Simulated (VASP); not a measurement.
# Al2Pt: formation energy of a vacancy on the Al site, part 2 of 4

Aim: the formation energy and local structure of a vacancy on the Al site in Al2Pt. The start is a cell from a database of measured crystal structures.

VASP 6.6.1, plane waves and PAW; the level of theory is named at each step.

So far. Step 2 (Relaxing the host crystal): The run ended after 3 ionic steps, 0.002 eV below its first step, once forces and stress met EDIFFG = -0.02.

The database entry behind the starting cell differs from later determinations by our own check (0.1 to 0.3 % short, probably kX units), so it need not match the best structure at ambient conditions.

## (3) The perfect supercell

Level of this step: PBEsol; plane waves and PAW (Pt, Al) (VASP).

System of this step: Al2Pt. Symmetry: Fm-3m, No. 225, cubic system. The conventional cell has a = 5.893 Å, b = 5.893 Å, c = 5.893 Å, α = 90.00°, β = 90.00°, γ = 90.00°. Pt has 8 Al at 2.55 Å nearest. Nearest to Al lie 4 Pt at 2.55 Å. Farther neighbours are not listed.

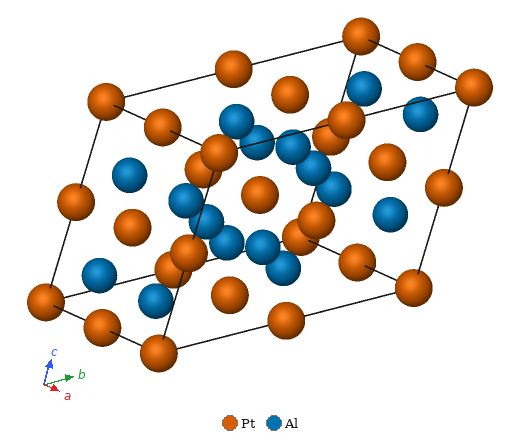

The cell of this step (platinum orange, aluminium blue). Some periodic images of atoms are drawn too.

The same cell, mesh and cutoff without the defect give the energy to subtract and, in a gapped host, the band edges to count from, so that most errors cancel.

INCAR reads:

```
SYSTEM = Al2Pt
PREC = Normal
ENCUT = 300
EDIFF = 1E-05
NELM = 120
ISMEAR = 1
SIGMA = 0.2
LREAL = Auto
ALGO = Fast
GGA = PS
NBANDS = 88
LASPH = .TRUE.
LORBIT = 11
LWAVE = .FALSE.
LCHARG = .FALSE.
KPAR = 4
```

POSCAR reads:

```
Al2Pt
1.0
    0.0000000000      5.8933561788      5.8933561788
    5.8933561788      0.0000000000      5.8933561788
    5.8933561788      5.8933561788      0.0000000000
Pt Al
8 16
Direct
    0.0000000000      0.0000000000      0.0000000000
    0.0000000000      0.0000000000      0.5000000000
    0.0000000000      0.5000000000      0.0000000000
    0.0000000000      0.5000000000      0.5000000000
    0.5000000000      0.0000000000      0.0000000000
    0.5000000000      0.0000000000      0.5000000000
    0.5000000000      0.5000000000      0.0000000000
    0.5000000000      0.5000000000      0.5000000000
    0.3750000000      0.3750000000      0.3750000000
    0.3750000000      0.3750000000      0.8750000000
    0.3750000000      0.8750000000      0.3750000000
    0.3750000000      0.8750000000      0.8750000000
    0.8750000000      0.3750000000      0.3750000000
    0.8750000000      0.3750000000      0.8750000000
    0.8750000000      0.8750000000      0.3750000000
    0.8750000000      0.8750000000      0.8750000000
    0.1250000000      0.1250000000      0.1250000000
    0.1250000000      0.1250000000      0.6250000000
    0.1250000000      0.6250000000      0.1250000000
    0.1250000000      0.6250000000      0.6250000000
    0.6250000000      0.1250000000      0.1250000000
    0.6250000000      0.1250000000      0.6250000000
    0.6250000000      0.6250000000      0.1250000000
    0.6250000000      0.6250000000      0.6250000000
```

KPOINTS reads:

```
Automatic mesh
0
Gamma
4 4 4
0 0 0
```

Potentials, in the order of the species: Pt and Al (PBE family, release 64).

The run is started by

```bash
$ mpirun -np 4 vasp_std
```

Log:

```text
[banner, memory and clock lines left out]
running    4 mpi-ranks, on    1 nodes
 distrk:  each k-point on    1 cores,    4 groups
 distr:  one band on    1 cores,    1 groups

 POSCAR found type information on POSCAR PtAl
 POSCAR found :  2 types and      24 ions
 [... a notice as in an earlier step ...]

 LDA part: xc-table for (Slater+PW92), standard interpolation
 POSCAR, INCAR and KPOINTS ok, starting setup
 FFT: planning ... GRIDC
 FFT: planning ... GRID_SOFT
 FFT: planning ... GRID
 WAVECAR not read
 entering main loop
       N       E                     dE             d eps       ncg     rms          rms(c)
DAV:   1     0.323374403771E+03    0.32337E+03   -0.38280E+04  1424   0.804E+02
DAV:   2    -0.125529832901E+03   -0.44890E+03   -0.41635E+03  1672   0.178E+02
DAV:   3    -0.146912779082E+03   -0.21383E+02   -0.20880E+02  1688   0.355E+01
DAV:   4    -0.147186429984E+03   -0.27365E+00   -0.27304E+00  1632   0.459E+00
DAV:   5    -0.147191102825E+03   -0.46728E-02   -0.46709E-02  1624   0.610E-01    0.254E+01
RMM:   6    -0.142920032570E+03    0.42711E+01   -0.21817E+01  1428   0.130E+01    0.640E+00
RMM:   7    -0.142268225784E+03    0.65181E+00   -0.13658E+00  1479   0.310E+00    0.420E+00
RMM:   8    -0.142034289235E+03    0.23394E+00   -0.36317E-01  1515   0.162E+00    0.782E-01
RMM:   9    -0.142032097964E+03    0.21913E-02   -0.88569E-02  1576   0.769E-01    0.511E-01
RMM:  10    -0.142032951200E+03   -0.85324E-03   -0.16233E-02  1577   0.347E-01    0.342E-01
RMM:  11    -0.142033652324E+03   -0.70112E-03   -0.69597E-03  1572   0.216E-01    0.113E-01
RMM:  12    -0.142033331903E+03    0.32042E-03   -0.17109E-03  1587   0.113E-01    0.529E-02
RMM:  13    -0.142033363481E+03   -0.31578E-04   -0.37212E-04  1656   0.460E-02    0.612E-02
RMM:  14    -0.142033363751E+03   -0.26991E-06   -0.48721E-05  1235   0.181E-02
   1 F= -.14203336E+03 E0= -.14202638E+03  d E =-.209411E-01
```

Run time: 18 s. Hardware: 4 MPI ranks of Intel Xeon Platinum 8488C (Sapphire Rapids), shared host; peak memory 1 GiB; 68 s of CPU time.

OUTCAR, selected parts (step 3):

```text
  LATTYP: Found a face centered cubic cell.
 ALAT       =    11.7867123576

The static configuration has the point symmetry O_h .

 Found      8 irreducible k-points:

   k-points           NKPTS =      8   k-points in BZ     NKDIM =      8   number of bands    NBANDS=     88

   dimension x,y,z NGX =    36 NGY =   36 NGZ =   36
   dimension x,y,z NGXF=    72 NGYF=   72 NGZF=   72

   ENCUT  =  300.0 eV  22.05 Ry    4.70 a.u.  11.77 11.77 11.77*2*pi/ulx,y,z

   NELECT =     128.0000    total number of electrons

 E-fermi :   7.8576

 k-point     1 :       0.0000    0.0000    0.0000
  band No.  band energies     occupation
    ...
     57       6.2681      2.00000
     58       6.2681      2.00000
     59       6.2682      2.00000
     60       6.2682      2.00000
     61       6.2682      2.00000
     62       8.9087     -0.00000
     63       8.9087     -0.00000
     64       8.9087     -0.00000
     65       8.9087     -0.00000
     66       8.9087     -0.00000
    ...

 k-point     2 :       0.2500    0.0000    0.0000
  band No.  band energies     occupation
    ...
     57       6.3696      2.00000
     58       6.3696      2.00000
     59       6.7193      2.00000
     60       6.7193      2.00000
     61       6.7193      2.00000
     62       8.1692     -0.05005
     63       8.1692     -0.05004
     64       8.1692     -0.05004
     65       8.5015     -0.00005
     66       8.5015     -0.00005
    ...

  Total        0.4435251      0.4435251      0.4435251     -0.0000000      0.0000000     -0.0000000
  in kB        1.7358441      1.7358441      1.7358441     -0.0000000      0.0000000     -0.0000000
  external PRESSURE =       1.7358441 kB  Pullay stress =       0.0000000 kB

  energy-cutoff  :      300.00
  volume of cell :      409.37
      direct lattice vectors                 reciprocal lattice vectors
     0.000000000  5.893356179  5.893356179    -0.084841300  0.084841300  0.084841300
     5.893356179  0.000000000  5.893356179     0.084841300 -0.084841300  0.084841300
     5.893356179  5.893356179  0.000000000     0.084841300  0.084841300 -0.084841300

 POSITION                                       TOTAL-FORCE (eV/Angst)
 -----------------------------------------------------------------------------------
      0.00000      0.00000      0.00000         0.000000      0.000000      0.000000
      2.94668      2.94668      0.00000         0.000000      0.000000      0.000000
      2.94668      0.00000      2.94668         0.000000      0.000000      0.000000
      5.89336      2.94668      2.94668         0.000000      0.000000      0.000000
      0.00000      2.94668      2.94668         0.000000      0.000000      0.000000
      2.94668      5.89336      2.94668         0.000000      0.000000      0.000000
      2.94668      2.94668      5.89336         0.000000      0.000000      0.000000
      5.89336      5.89336      5.89336         0.000000      0.000000      0.000000
      4.42002      4.42002      4.42002         0.000000     -0.000000      0.000000
      7.36670      7.36670      4.42002         0.000000     -0.000000      0.000000
      7.36670      4.42002      7.36670        -0.000000     -0.000000      0.000000
     10.31337      7.36670      7.36670         0.000000     -0.000000      0.000000
      4.42002      7.36670      7.36670         0.000000     -0.000000      0.000000
      7.36670     10.31337      7.36670         0.000000     -0.000000      0.000000
      7.36670      7.36670     10.31337        -0.000000     -0.000000      0.000000
     10.31337     10.31337     10.31337        -0.000000     -0.000000      0.000000
      1.47334      1.47334      1.47334        -0.000000     -0.000000     -0.000000
      4.42002      4.42002      1.47334        -0.000000     -0.000000     -0.000000
      4.42002      1.47334      4.42002        -0.000000     -0.000000     -0.000000
      7.36670      4.42002      4.42002        -0.000000      0.000000     -0.000000
      1.47334      4.42002      4.42002        -0.000000     -0.000000     -0.000000
      4.42002      7.36670      4.42002        -0.000000     -0.000000     -0.000000
      4.42002      4.42002      7.36670        -0.000000     -0.000000     -0.000000
      7.36670      7.36670      7.36670        -0.000000     -0.000000     -0.000000
 -----------------------------------------------------------------------------------
    total drift:                                0.000000      0.000000      0.000000

  FREE ENERGIE OF THE ION-ELECTRON SYSTEM (eV)
  ---------------------------------------------------
  free  energy   TOTEN  =      -142.0333637508 eV

  energy  without entropy=     -142.0124226733  energy(sigma->0) =     -142.02638339

 total charge
# of ion       s       p       d       tot
------------------------------------------
    1        0.833   0.729   8.167   9.729
    2        0.833   0.729   8.167   9.729
    3        0.833   0.729   8.167   9.729
    4        0.833   0.729   8.167   9.729
    5        0.833   0.729   8.167   9.729
    6        0.833   0.729   8.167   9.729
    7        0.833   0.729   8.167   9.729
    8        0.833   0.729   8.167   9.729
    9        0.401   0.370   0.000   0.771
   10        0.401   0.370   0.000   0.771
   11        0.401   0.370   0.000   0.771
   12        0.401   0.370   0.000   0.771
   13        0.401   0.370   0.000   0.771
   14        0.401   0.370   0.000   0.771
   15        0.401   0.370   0.000   0.771
   16        0.401   0.370   0.000   0.771
   17        0.401   0.370   0.000   0.771
   18        0.401   0.370   0.000   0.771
   19        0.401   0.370   0.000   0.771
   20        0.401   0.370   0.000   0.771
   21        0.401   0.370   0.000   0.771
   22        0.401   0.370   0.000   0.771
   23        0.401   0.370   0.000   0.771
   24        0.401   0.370   0.000   0.771
--------------------------------------------------
tot         13.081  11.753  65.335  90.169

[... 1 part as in an earlier step ...]

[... 7 further parts left out ...]
```

This step gave:

```yaml
electronic_cycles: 14
electrons: 128
free_energy_toten: -142.0334 eV
energy_at_zero_smearing: -142.0264 eV
fermi_energy: 7.858 eV
```

The host is treated as a metal, as its relaxation found a gap under 0.3 eV or none, and only the neutral defect is run.

## (4) Reference Al

This step: PBEsol; plane waves and PAW (Al) (VASP 6.6.1).

System of this step: Al. It takes space group Fm-3m (No. 225, cubic). The conventional cell has a = 4.050 Å, b = 4.050 Å, c = 4.050 Å, α = 90.00°, β = 90.00°, γ = 90.00°. Nearest to Al lie 12 Al at 2.86 Å.

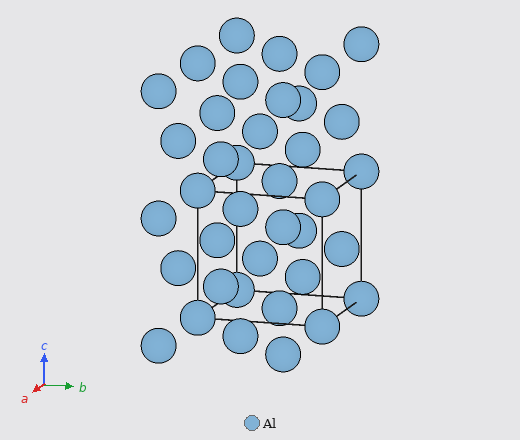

The cell of this step (aluminium light blue). 2×1×2 conventional cells are drawn. Some periodic images of atoms are drawn too.

The reference for Al is its crystal, relaxed at the cutoff of the large cell.

INCAR reads:

```
SYSTEM = Al
PREC = Normal
ENCUT = 300
EDIFF = 1E-05
NELM = 120
ISMEAR = 1
SIGMA = 0.1
LREAL = Auto
ALGO = Fast
GGA = PS
NBANDS = 7
LORBIT = 11
LWAVE = .FALSE.
LCHARG = .FALSE.
KPAR = 4
IBRION = 2
NSW = 25
ISIF = 3
EDIFFG = -0.02
POTIM = 0.4
```

POSCAR reads:

```
Al
1.0
    0.0000000000      2.0250000000      2.0250000000
    2.0250000000      0.0000000000      2.0250000000
    2.0250000000      2.0250000000      0.0000000000
Al
1
Direct
    0.0000000000      0.0000000000      0.0000000000
```

KPOINTS reads:

```
Automatic mesh
0
Gamma
11 11 11
0 0 0
```

The projector-augmented-wave data sets are Al (PBE family, release 64).

The run is started by

```bash
$ mpirun -np 4 vasp_std
```

Log:

```text
[banner, memory and clock lines left out]
running    4 mpi-ranks, on    1 nodes
 distrk:  each k-point on    1 cores,    4 groups
 distr:  one band on    1 cores,    1 groups

 POSCAR found type information on POSCAR Al
 POSCAR found :  1 types and       1 ions
|                                                                             |
|               ----> ADVICE to this user running VASP <----                  |
|                                                                             |
|     You have a (more or less) 'small supercell' and for smaller cells       |
|     it is recommended to use the reciprocal-space projection scheme!        |
|     The real-space optimization is not efficient for small cells and it     |
|     is also less accurate ...                                               |
|     Therefore, set LREAL=.FALSE. in the INCAR file.                         |
|                                                                             |

 [... a notice as in an earlier step ...]

 LDA part: xc-table for (Slater+PW92), standard interpolation
 POSCAR, INCAR and KPOINTS ok, starting setup
 FFT: planning ... GRIDC
 FFT: planning ... GRID_SOFT
 FFT: planning ... GRID
 WAVECAR not read
 entering main loop
       N       E                     dE             d eps       ncg     rms          rms(c)
DAV:   1    -0.339889723903E+01   -0.33989E+01   -0.62391E+02   924   0.136E+02
DAV:   2    -0.411874576712E+01   -0.71985E+00   -0.70505E+00  1134   0.155E+01
DAV:   3    -0.412181216849E+01   -0.30664E-02   -0.30592E-02  1064   0.990E-01
DAV:   4    -0.412181622148E+01   -0.40530E-05   -0.40528E-05  1134   0.289E-02
DAV:   5    -0.412181622294E+01   -0.14546E-08   -0.19907E-08  1113   0.503E-04    0.146E+00
RMM:   6    -0.410495784155E+01    0.16858E-01   -0.14659E-03   784   0.200E-01    0.842E-01
RMM:   7    -0.409351503586E+01    0.11443E-01   -0.43791E-03   784   0.335E-01    0.139E-01
RMM:   8    -0.409353034024E+01   -0.15304E-04   -0.25402E-04   784   0.103E-01    0.368E-02
RMM:   9    -0.409353385079E+01   -0.35106E-05   -0.31048E-05   778   0.379E-02
   1 F= -.40935339E+01 E0= -.40930863E+01  d E =-.409353E+01
 curvature:   0.00 expect dE= 0.000E+00 dE for cont linesearch  0.000E+00
 trial: gam= 0.00000 g(F)=  0.440E-65 g(S)=  0.618E-02 ort = 0.000E+00 (trialstep = 0.100E+01)
 search vector abs. value=  0.618E-02
 bond charge predicted
       N       E                     dE             d eps       ncg     rms          rms(c)
DAV:   1    -0.409689963758E+01   -0.33693E-02   -0.36172E-02   882   0.856E-01    0.146E-01
RMM:   2    -0.409672048968E+01    0.17915E-03   -0.15870E-04   784   0.945E-02    0.653E-02
RMM:   3    -0.409660255911E+01    0.11793E-03   -0.53668E-05   784   0.389E-02    0.212E-02
RMM:   4    -0.409660195380E+01    0.60530E-06   -0.14231E-05   594   0.227E-02
   2 F= -.40966020E+01 E0= -.40962081E+01  d E =-.306810E-02
 trial-energy change:   -0.003068  1 .order   -0.002999   -0.006182    0.000183
 step:   0.9730(harm=  0.9713)  dis= 0.00000  next Energy=    -4.096604 (dE=-0.307E-02)
 reached required accuracy - stopping structural energy minimisation
```

Elapsed: 1 s, on 4 MPI ranks; peak memory 0.37 GiB.

OUTCAR, selected parts (step 4):

```text
  LATTYP: Found a face centered cubic cell.
 ALAT       =     4.0500000000

The static configuration has the point symmetry O_h .

 Found     56 irreducible k-points:

   k-points           NKPTS =     56   k-points in BZ     NKDIM =     56   number of bands    NBANDS=      7

   dimension x,y,z NGX =    12 NGY =   12 NGZ =   12
   dimension x,y,z NGXF=    24 NGYF=   24 NGZF=   24

   ENCUT  =  300.0 eV  22.05 Ry    4.70 a.u.   4.04  4.04  4.04*2*pi/ulx,y,z

   NELECT =       3.0000    total number of electrons

 E-fermi :   8.1729

 k-point     1 :       0.0000    0.0000    0.0000
  band No.  band energies     occupation
      1      -3.1069      2.00000
      2      20.9073      0.00000
      3      20.9074      0.00000
      4      20.9074      0.00000
      5      22.5222      0.00000
      6      22.5222      0.00000
    ...

 k-point     2 :       0.0909    0.0000    0.0000
  band No.  band energies     occupation
      1      -2.8793      2.00000
      2      17.9774      0.00000
      3      20.2873      0.00000
      4      20.2873      0.00000
      5      23.1556      0.00000
      6      23.4935      0.00000
    ...

  Total        0.0068343      0.0068343      0.0068343     -0.0000000      0.0000000     -0.0000000
  in kB        0.6772846      0.6772846      0.6772846     -0.0000000      0.0000000     -0.0000000
  external PRESSURE =       0.6772846 kB  Pullay stress =       0.0000000 kB

  energy-cutoff  :      300.00
  volume of cell :       16.17
      direct lattice vectors                 reciprocal lattice vectors
    -0.000000000  2.006941414  2.006941414    -0.249135324  0.249135324  0.249135324
     2.006941414  0.000000000  2.006941414     0.249135324 -0.249135324  0.249135324
     2.006941414  2.006941414  0.000000000     0.249135324  0.249135324 -0.249135324

 POSITION                                       TOTAL-FORCE (eV/Angst)
 -----------------------------------------------------------------------------------
      2.00694      0.00000      2.00694        -0.000000     -0.000000     -0.000000
 -----------------------------------------------------------------------------------
    total drift:                               -0.000000      0.000000     -0.000000

  FREE ENERGIE OF THE ION-ELECTRON SYSTEM (eV)
  ---------------------------------------------------
  free  energy   TOTEN  =        -4.0966019538 eV

  energy  without entropy=       -4.0954203869  energy(sigma->0) =       -4.09620810

 total charge
# of ion       s       p       d       tot
------------------------------------------
    1        0.431   0.350   0.000   0.781

[... 2 parts as in an earlier step ...]

[... 7 further parts left out ...]
```

CONTCAR:

```
Al
   1.00000000000000
    -0.0000000000000000    2.0069414136315018    2.0069414136315018
     2.0069414136315022    0.0000000000000000    2.0069414136315018
     2.0069414136315022    2.0069414136315018    0.0000000000000000
  Al
     1
Direct
     0.0000000000000000    1.0000000000000000    0.0000000000000000
```

This run has no spin polarisation. Its electron count is odd, so without a moment it is a metal by construction.

The steps of the relaxation:

```
step  energy less that of the first step (eV)  largest force (eV/Å)  pressure (GPa)  volume (Å³)
   1                                   0.0000                0.0000           -2.23        16.61
   2                                  -0.0031                0.0000            0.07        16.17
```

```
conventional cell, symmetrised  before  after  change
                         a (Å)   4.050  4.014  -0.9 %
                         b (Å)   4.050  4.014  -0.9 %
                         c (Å)   4.050  4.014  -0.9 %
              volume (Å³/atom)   16.61  16.17  -2.7 %
```

The relaxed structure:

```
Al
1.0
     0.00000    2.00694    2.00694
     2.00694    0.00000    2.00694
     2.00694    2.00694    0.00000
Al
1
Direct
  0.00000 0.00000 0.00000
```

This step gave:

```yaml
electronic_cycles: 13
electrons: 3
free_energy_toten: -4.097 eV
energy_at_zero_smearing: -4.096 eV
fermi_energy: 8.173 eV
```

The run ended after 2 ionic steps, 0.003 eV below its first step, once forces and stress met EDIFFG = -0.02.

Energy at zero smearing: -4.09621 eV.

(Part 2 of 4 ends here.)

[Lines on the potential files, build, host, timing and source positions are cut from VASP's logs without a mark.]

[Logs are printed without paths, hosts, clocks, repeated set-up lines and the standing remarks that a program may print on its own settings, such as how far it seeks lower states.]

[Hosts, paths, dates, database ids (printed as entryN), source tags and the programs' standing remarks are cut or masked in the printed files.]

[Runs that stopped without an error message from VASP are left out.]

[In band tables of VASP the shares of atoms and orbitals are scaled to a sum of 1 inside the atoms' spheres.]
